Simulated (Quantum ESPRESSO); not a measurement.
# Bands by layer and vacuum level of monolayer SiS2, part 4 of 6

Aim: the bands that angle-resolved photoemission would see on monolayer SiS2, and the vacuum level.

Quantum ESPRESSO 7.5; DFT, PBEsol, plane waves, ultrasoft GBRV pseudopotentials, scalar-relativistic.

So far, gap on the k-mesh (eV): step 2 (relaxing the atoms) 3.36; step 3 (self-consistent run) 3.35.

## 5. Projected DOS and spectra (continued)

Maxima picked by a test of local sharpness, so broad peaks and shoulders can be missing; peaks within 0.45 eV of a curve's cut are left out. Valence peaks, by row:

```
photon energy (eV)  binding energy (eV)  height (% of the maximum within 13 eV)  main shell  its share (%)
              21.2                6.732                                   11.62        S 3p          90.46
              21.2                5.432                                   17.15        S 3p          94.07
              21.2                4.282                                   35.68        S 3p          94.29
              21.2                3.682                                   38.54        S 3p          94.54
              21.2                3.382                                   38.01        S 3p          94.98
              21.2                1.582                                   86.15        S 3p           99.1
              21.2               0.3322                                     100        S 3p          99.76
               100                13.68                                   23.52        S 3s          64.84
               100                11.68                                   61.68        S 3s           84.3
               100                6.732                                   19.23        S 3p          53.85
               100                5.432                                   29.42        S 3p          53.93
               100                4.282                                   47.57        S 3p          69.55
               100                3.732                                   49.01        S 3p          73.02
               100                1.582                                   91.27        S 3p          91.98
               100               0.3322                                     100        S 3p          98.13
              1487                13.68                                   37.28        S 3s          76.13
              1487                11.68                                     100        S 3s          96.69
              1487                6.732                                   18.11       Si 3s          42.31
              1487                5.432                                   28.51        S 3s          54.89
              1487                4.282                                   25.09        S 3p           54.2
              1487                3.732                                   23.62        S 3p          62.27
              1487                1.582                                   42.33        S 3p          81.52
              1487               0.3322                                   42.13        S 3p          95.69
              5415                13.68                                   36.33        S 3s          79.67
              5415                11.68                                     100        S 3s          98.61
              5415                6.732                                   14.39       Si 3s          48.89
              5415                5.432                                   23.39        S 3s          68.24
              5415                4.282                                   13.64        S 3s          63.67
              5415                3.782                                   11.27        S 3s          49.53
              5415                1.632                                   17.28        S 3p          55.84
              5415               0.3822                                   13.08        S 3p          86.97
              5950                13.68                                   36.27        S 3s          79.85
              5950                11.68                                     100        S 3s          98.67
              5950                6.732                                   14.23       Si 3s          49.09
              5950                5.432                                   23.19        S 3s          68.88
              5950                4.282                                   13.24        S 3s          65.65
              5950                3.782                                   10.84        S 3s          51.53
              5950                1.682                                   16.39        S 3p          51.93
              5950               0.3822                                   12.05        S 3p          85.91
```

The intensity has structure finer than the step of the table below, so its rows give means over 2 eV, whole bins alone (the curve runs from -14.5 to 1.44 eV). Peaks (eV: height): S K-beta -0.6: 99.8; S K-beta, E along x -1.6: 81.1; S K-beta, E along y -0.5: 126; S K-beta, E along z -1.6: 121; S L2,3 -11.8: 99.3, -5.5: 16.5.

Shapes are the site's partial DOS without matrix elements, which overweights lines from ligand s bands. The intensity by emission energy less the core level's binding energy, zero at the valence-band maximum; means over each step; 7 of 10 lines; values in % of the unpolarised maximum:

```
emission energy less the core level's binding energy (eV)  S K-beta  S K-beta, E along x  S K-beta, E along y  S K-beta, E along z  S L2,3  Si K-beta  Si K-beta, E along x
                                                      -12      1.73                 1.81                 1.48                 1.90    59.3       48.7                  52.1
                                                      -10      1.31                 1.37                 1.40                 1.16    5.34       8.99                  8.61
                                                       -8      6.13                 6.72                 8.44                 3.25    2.07       5.53                  6.04
                                                       -6      16.4                 17.9                 16.2                 15.2    9.65       15.9                  17.4
                                                       -4      39.1                 45.2                 35.8                 36.4    6.12       78.6                  73.6
                                                       -2      71.7                 69.5                 61.0                 84.8    5.91       45.5                  38.2
                                                        0      60.1                 47.9                 73.3                 59.2   0.956       9.37                  9.10
```

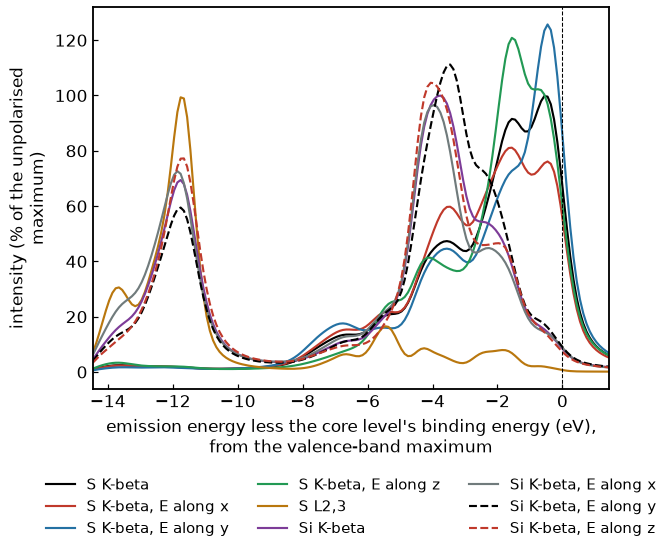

Intensity against emission energy less the core level's binding energy.

The broadened DOS, unweighted empty DOS by E, zero at the valence-band maximum; read off at these points:

```
E (eV)  broadened DOS, unweighted empty DOS (states/eV/cell)
 2.500                                                6.0e-4
 2.750                                                0.0195
 3.000                                                 0.289
 3.250                                                  1.57
 3.500                                                  4.16
 3.750                                                  6.99
 4.000                                                  9.20
 4.043                                                  9.39
 4.250                                                  8.61
 4.500                                                  6.92
 4.750                                                  6.65
 5.000                                                  8.71
 5.250                                                  9.87
 5.500                                                  9.32
```

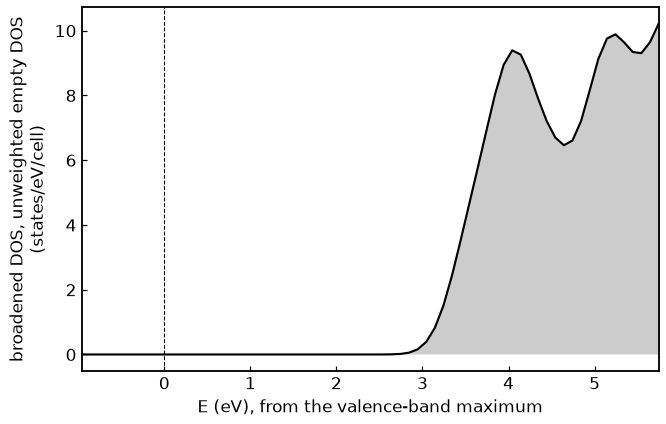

Broadened DOS, unweighted empty DOS, plotted against E.

The spectra weight each projected shell by its atomic cross section (Dirac–Hartree–Slater) and angular factor, for unpolarised light with the analyser at 90° from the beam. Broadening, on top of any smearing of the DOS itself: a Gaussian of 0.3 eV and a Lorentzian of 0.05 eV plus 0.03 times the binding energy (full widths). Each atom is damped by exp[−depth/(λ cos θ)], θ = 0° from the normal, λ from the universal curve. Curves are cut 10 eV under the photon energy, above any shell that the free atom's threshold puts out of reach, or at the lower edge of the window: 10.5 eV at 21.2 eV, 14.5 eV at 100 eV, 14.5 eV at 1486.7 eV, 14.5 eV at 5414.7 eV and 14.5 eV at 5950 eV. Dipole terms alone, which is rough above 3 keV; no background, satellites or final-state effects.

Share of each shell in the spectrum's area (%), by photon energy:

```
shell  21.2 eV  100 eV  1486.7 eV  5414.7 eV  5950 eV
 S 3p     97.4    63.8       33.2       12.6     11.6
Si 3s      0.8     4.4        9.0       11.0     11.1
 S 3s      0.0    23.4       55.2       75.4     76.5
Si 3p      1.8     8.4        2.7        0.9      0.8
```

Cross sections used, in Mb an electron:

```
shell  21.2 eV  100 eV  1486.7 eV  5414.7 eV  5950 eV
 S 3p      1.1    0.13     2.5e-4     3.5e-6   2.5e-6
Si 3s     0.13   0.076     5.3e-4     2.1e-5   1.6e-5
 S 3s        -    0.12     9.8e-4     4.3e-5   3.4e-5
Si 3p     0.15   0.070     8.8e-5     1.1e-6   7.5e-7
```

Wall times in the study that this comes from, which may hold more runs than are used here (PBEsol, SiS2, 12 atoms, k-mesh 4×6×1, cutoff 544.2 eV), all on 4 MPI ranks of Intel Xeon at 2.70GHz, shared host:

| program | run | wall time |
| --- | --- | --- |
| Quantum ESPRESSO's pw.x | SCF | 4 min |
| Quantum ESPRESSO's projwfc.x | projections | 4 s |

Each time is that of one step. Some steps read the files of earlier runs, which need not all be listed here.

(Continued in part 5 of 6.)

[Logs are printed without paths, hosts, clocks, repeated set-up lines and the standing remarks that a program may print on its own settings, such as how far it seeks lower states.]

[Hosts, paths, dates, database ids (printed as entryN), source tags and the programs' standing remarks are cut or masked in the printed files.]

[Maps of the electrostatic potential energy from the unnamed code leave out the sawtooth potential of an applied field or a dipole correction, so their vacuum need not be flat; work functions include it.]
